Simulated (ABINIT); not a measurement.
# Phonon dispersion of Si

Si (space group Fd3̄m, No. 227); a = 5.394 Å. The plot shows phonons computed with LDA in ABINIT by linear response on a 4 × 4 × 4 mesh of wavevectors (a plane-wave cutoff of 327 eV and 12 × 12 × 12 k-points), at the computed lattice constants. The density of states beside it is slightly smoothed.

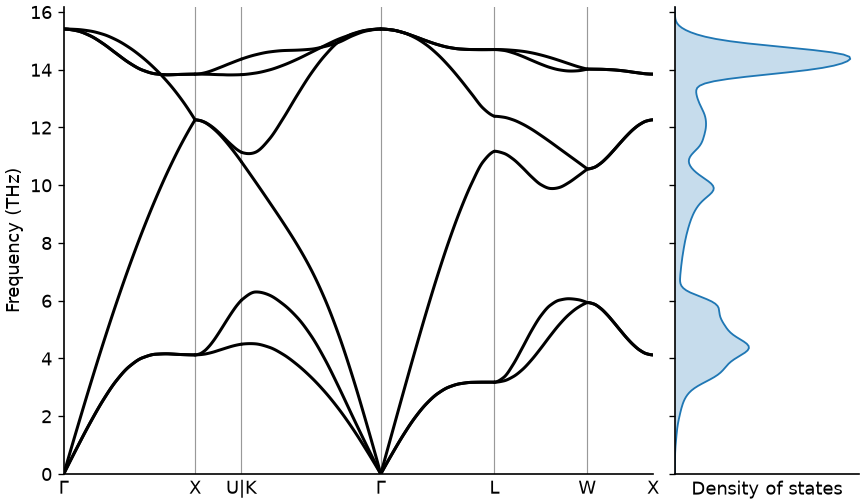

On the lines shown the spectrum ends at 15.41 THz, at Γ. The density of states peaks near 14.36 THz; half of all modes lie below 11.09 THz. Along Γ–X, for example, the two lowest branches coincide: they are the transverse acoustic pair, which reaches 4.12 THz at X.

| point | frequencies (THz) |
| --- | --- |
| Γ | 0.00 (3×), 15.41 (3×) |
| X | 4.12 (2×), 12.26 (2×), 13.85 (2×) |
| U, K | 4.49, 6.02, 10.81, 11.14, 13.83, 14.37 |
| L | 3.18 (2×), 11.18, 12.39, 14.70 (2×) |
| W | 5.94 (2×), 10.56 (2×), 14.02 (2×) |

The crystal structure behind this run, an ordinary form of Si, was measured under non-ambient conditions.

Measured cost of this study's runs, whether or not they are used above (ABINIT, LDA, Si, 2 atoms, k-mesh 12×12×12, cutoff 12 Ha), on shared hosts:

| run | q-mesh | hardware | wall time |
| --- | --- | --- | --- |
| single point | – | 8 MPI ranks of Arm Neoverse N1 | 2.8 s |
| phonons by linear response | 4×4×4 | 8 MPI ranks of Arm Neoverse N1 | 6.2 min |
| phonon dispersion | 4×4×4 | 1 thread of Arm Neoverse N1 | 0.59 s |

Each time is that of one step. Some steps read the files of earlier runs, which need not all be listed here.
